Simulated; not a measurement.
# Light absorbed by a sheet of InGaSeS

A sheet of InGaSeS, a = 3.868 Å in the plane. Its cell was built from a single layer of Ga₂SeS, with the Ga of the upper face replaced by In. The program computed the response with PBE and spin–orbit coupling, for independent particles, on a mesh of 15 × 15 × 1 k-points, with Gaussian lines of 0.08 eV full width, widened afterwards by a Gaussian of 0.20 eV. The curve is for a free sheet in a vacuum, with light falling on it at a right angle.

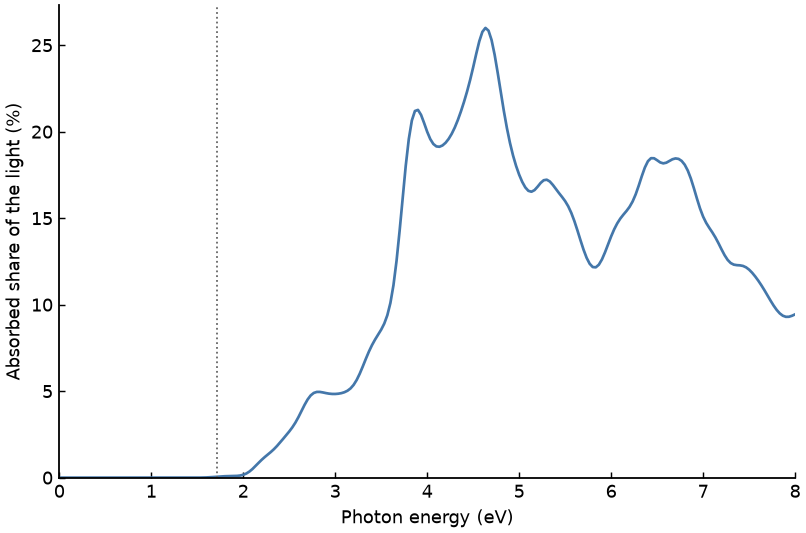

The dotted line marks the smallest vertical gap on the mesh, 1.71 eV. Absorption sets in only near 2.1 eV, since the transitions below are too weak for a field in the plane. In the range drawn absorption is strongest at 4.6 eV, where the sheet takes up 26.0 % of the light. The first maximum lies at 3.9 eV with 21.3 %. At 3 eV it absorbs 4.8 %.

The attraction between electron and hole, which binds excitons especially strongly in sheets, is left out. Local fields are left out too. PBE as a rule gives too small a gap, which the missing attraction, strong in sheets, offsets in part. Whether the sheet is stable in this form isn't tested.

Run time: 9 min on 4 threads of Intel Xeon Platinum 8488C (Sapphire Rapids), shared host (SCF and optical response, PBE, spin-orbit, InGaSeS, 4 atoms, k-mesh 8×8×1, cutoff 420 eV, dense mesh 15×15×1).
